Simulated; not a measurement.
# Collinear magnetic orders of GdB2, part 2 of 2

Wanted: the moments of GdB2 and the energy of each order that was tried.

Plane-wave spin-polarised DFT; first run at PBEsol with U = 3.6 eV on Gd f; each input names its own settings.

So far, largest site moment (μB): step 2 (order 1, typed as ferro +) 7.04; step 3 (order 2, typed as antiferro q=(0,1/2,1/2) +−) 6.99.

## Step 4: Start 3: antiferro q=(0,0,1/2) +−

Level of this step: PBEsol with U = 3.6 eV on Gd f; plane-wave spin-polarised DFT, collinear, default PAW files, self-consistent single point.

A self-consistent run from these starting moments shows which magnetic state they lead to.

This order needs a doubled cell of 6 atoms.

This run holds the same structure in another cell (b 6.630 → 3.315 Å, c 5.146 → 7.872 Å, α 49.9 → 90.0°, β 108.8 → 90.0°).

The input, input.yaml:

```yaml
crystal:
  lattice:
    - [3.315, 0.0, 0.0]
    - [-1.6575, 2.8708742135, 0.0]
    - [0.0, 0.0, 7.872]
  atoms:
    - { symbol: Gd, position: [0.0, 0.0, 0.0], spin: 7.0 }
    - { symbol: Gd, position: [0.0, 0.0, 0.5], spin: -7.0 }
    - { symbol: B, position: [0.3333333333, 0.6666666667, 0.25] }
    - { symbol: B, position: [0.3333333333, 0.6666666667, 0.75] }
    - { symbol: B, position: [0.6666666667, 0.3333333333, 0.25] }
    - { symbol: B, position: [0.6666666667, 0.3333333333, 0.75] }
magnetization:
  spin_polarized: true
kpoints:
  mp_grid: { grid: [12, 12, 4] }
hamiltonian:
  xc: pbesol
  hubbard: { sites: [{ species: Gd, l: f, u_eff: 3.6 }] }
scf:
  occupations: { method: fermi_dirac, width: 0.15 }
  lower_state_search: "off"
checkpoint:
  write: ground.run
  compress: false
  write_wavefunctions: false
  write_every: 100000
```

On the command line:

```console
dft run input.yaml --threads 2 --pin off --max-ram 5120MiB --backend cpu --events-out ev --progress --plain --runs-dir out
```

Numbers of over 12 decimals in the logs are rounded to 6 here.

Output:

```text
[...]
Crystal: 6 atoms, lattice volume = 74.917 Å³
Basis set: ecut = 420 eV, 1467 PW (Γ)
Bands: 38, of which v1, the nominal top of the filled ones, is band 24 counted from 1 (23 counted from 0)
Symmetry: 24 space group operations
[...]
k-points: 57 of 576
[...]
Starting moments: Σ|m| = 14 μB on 2 of 6 sites
[...]
k-point 1 ↑: bands = [... 20 lower, 13.4688, 14.2005, 14.2005, 14.2591, 16.4563, 16.6897, 16.9521, 16.9521, ... 11 higher]
  k-point 2 ↑: bands = [... 20 lower, 13.6436, 13.9401, 13.9401, 15.0395, 15.7805, 16.6898, 17.0703, 17.0703, ... 11 higher]
  k-point 56 ↓: bands = [... 20 lower, 10.1183, 13.2092, 13.2092, 13.4946, 13.4946, 17.1722, 17.1722, 17.2166, ... 11 higher]
Occupation matrices written to <dir>
[key lines of the parts left out:]
SCF converged after 17 iterations (15 of them on 38 bands)
Magnetization: 0.0000 μB (24.0000 up, 24.0000 down)
Free energy (F): -19069.600758 eV
Fermi energy:    14.028442 eV
```

The job ended after 16 s (2 threads of Arm Neoverse V1, shared host; peak memory 0.57 GiB).

Site moment by atom:

```tsv
atom	site moment (μB)
Gd1	7.01
Gd2	-7.01
B3	0.00
B4	0.00
B5	0.00
B6	0.00
```

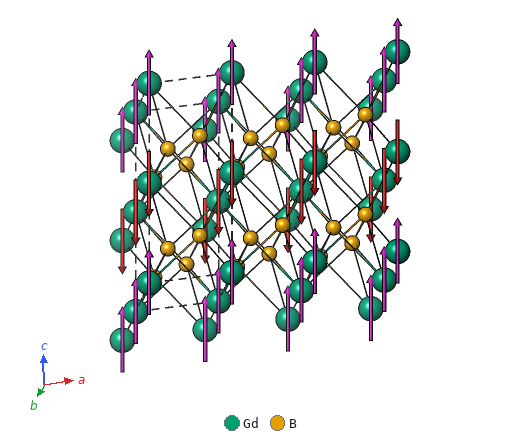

Site moment as arrows, the longest 7.01 μB. Up and down stand for the sign. Arrows give size and sign along the axis of quantisation, drawn up and down the page. The two directions have two colours. 3×2×1 cells are drawn. Some periodic images of atoms are drawn too.

The run ends antiferromagnetic, with moments up to 7.01 μB, 3.85 meV an atom above the first run in free energy.

## Step 5: Run 4 (antiferro q=(0,1/2,0) +−)

The cell is doubled to 6 atoms to hold this order.

This run holds the same structure in another cell (b 3.315 → 6.630 Å, c 7.872 → 3.936 Å).

input.yaml, the sections that differ from step 4:

```yaml
crystal:
  lattice:
    - [3.315, 0.0, 0.0]
    - [-3.315, 5.741748427, 0.0]
    - [0.0, 0.0, 3.936]
  atoms:
    - { symbol: Gd, position: [0.0, 0.0, 0.0], spin: 7.0 }
    - { symbol: Gd, position: [0.0, 0.5, 0.0], spin: -7.0 }
    - { symbol: B, position: [0.3333333333, 0.3333333334, 0.5] }
    - { symbol: B, position: [0.3333333333, 0.8333333333, 0.5] }
    - { symbol: B, position: [0.6666666667, 0.1666666666, 0.5] }
    - { symbol: B, position: [0.6666666667, 0.6666666666, 0.5] }
kpoints:
  mp_grid: { grid: [12, 6, 8] }
# magnetization, hamiltonian, scf, checkpoint: as in step 4
```

Output:

```text
[...]
Crystal: 6 atoms, lattice volume = 74.917 Å³
Basis set: ecut = 420 eV, 1449 PW (Γ)
Bands: 38, of which v1, the nominal top of the filled ones, is band 24 counted from 1 (23 counted from 0)
Symmetry: 8 space group operations
[...]
k-points: 125 of 576
[...]
Starting moments: Σ|m| = 14 μB on 2 of 6 sites
[...]
k-point 1 ↑: bands = [... 20 lower, 12.4791, 13.1592, 13.4878, 13.5701, 14.3057, 16.2437, 17.0381, 17.2964, ... 11 higher]
  k-point 2 ↑: bands = [... 20 lower, 12.8319, 12.9815, 13.7891, 13.8210, 15.3774, 16.3041, 17.0549, 17.2390, ... 11 higher]
  k-point 124 ↓: bands = [... 20 lower, 11.3220, 12.8472, 12.9473, 13.3254, 13.5361, 17.1787, 17.3639, 17.3728, ... 11 higher]
Occupation matrices written to <dir>
[key lines of the parts left out:]
SCF converged after 14 iterations (12 of them on 38 bands)
Magnetization: -0.0000 μB (24.0000 up, 24.0000 down)
Free energy (F): -19069.600401 eV
Fermi energy:    14.019987 eV
```

It took 63 s on 2 threads; peak memory 0.92 GiB; 2.1 min of CPU time.

The run ends antiferromagnetic, with moments up to 6.99 μB, 3.91 meV an atom above the first run in free energy.

## Step 6: Energies of the orders

Lowest of the starts tried; no proof of the ground state. Ranking, by row:

```tsv
typed order	final state	order kept	energy over the lowest (meV an atom)	energy (meV a magnetic atom)	largest moment (μB)	net moment (μB a cell)	atoms
ferro +	ferromagnetic	yes	0	0	7.039	7.282	3
antiferro q=(0,0,1/2) +-	antiferromagnetic	yes	3.847	11.54	7.006	0	6
antiferro q=(0,1/2,0) +-	antiferromagnetic	yes	3.907	11.72	6.995	0	6
antiferro q=(0,1/2,1/2) +-	antiferromagnetic	yes	4.187	12.56	6.993	0	6
```

## Step 7: Against a Heisenberg model

Couplings from a run on the lowest state (constrained moments), the nearest shells, then any above a tenth of the largest J:

```tsv
pair	distance (Å)	mean J (meV)	range within the shell (meV)
Gd–Gd	3.31	0.693	0
Gd–Gd	3.94	0.515	0
Gd–Gd	5.15	0.146	0
Gd–Gd	5.74	-0.0125	0
Gd–Gd	6.63	-0.0534	0
Gd–Gd	6.96	0.297	0
Gd–Gd	7.71	0.0610	0
Gd–Gd	7.87	0.0236	0
```

With E = −Σ J e·e over ordered pairs, summed pair by pair out to 11.81 Å, the orders cost (meV a magnetic atom):

```tsv
typed order	self-consistent	from the couplings
ferro +	0.0	0.0
antiferro q=(0,0,1/2) +-	11.5	11.4
antiferro q=(0,1/2,0) +-	11.7	12.0
antiferro q=(0,1/2,1/2) +-	12.6	12.9
```

## Step 8: Summary of results

```
lowest state found                : ferromagnetic (typed ferro +)
largest site moment in that state : 7.04 μB
net moment a cell in that state   : 7.28 μB
next state                        : antiferromagnetic, 11.5 meV a magnetic atom higher
```

In words: Of the runs that finished, the ferromagnetic state from the start «ferro +» lies lowest, with moments up to 7.04 μB, 12 meV a magnetic atom below the next, an antiferromagnetic state. The moments on Gd change by no more than 1 % between the orders, so they keep their size. The couplings rank the orders as the self-consistent runs do; the largest miss is 0.318 meV, on an order at 12.6 meV. These are free energies at a smearing of 0.15 eV; extrapolated to zero width the step to the next state is 13.7 meV a magnetic atom.

What this leaves open: The k meshes of the cells are not all equivalent, which blurs small differences. Only free energies at a smearing of 0.15 eV are compared; with states at the Fermi level the differences shift at zero width. Only 4 distinct end states were reached, which is no proof of the ground state: further patterns and wavevectors are not in the ranking. The cell is a database entry; whether it is the phase that this substance takes at low temperature was not checked, so the results belong to this structure alone. The program's own search for lower states was off in the run that this rests on. The 4f shell is half filled, so it carries no orbital moment to first order.

[Logs and program files are shortened in this print: banners, set-up blocks, solver, clock and traceback lines can be left out without a mark of their own.]

[Logs are printed without paths, hosts, clocks, repeated set-up lines and the standing remarks that a program may print on its own settings, such as how far it seeks lower states.]

[Hosts, paths, dates, database ids (printed as entryN), source tags and the programs' standing remarks are cut or masked in the printed files.]

[Where a cell is said to come from a database of computed structures, the database is the Materials Project.]
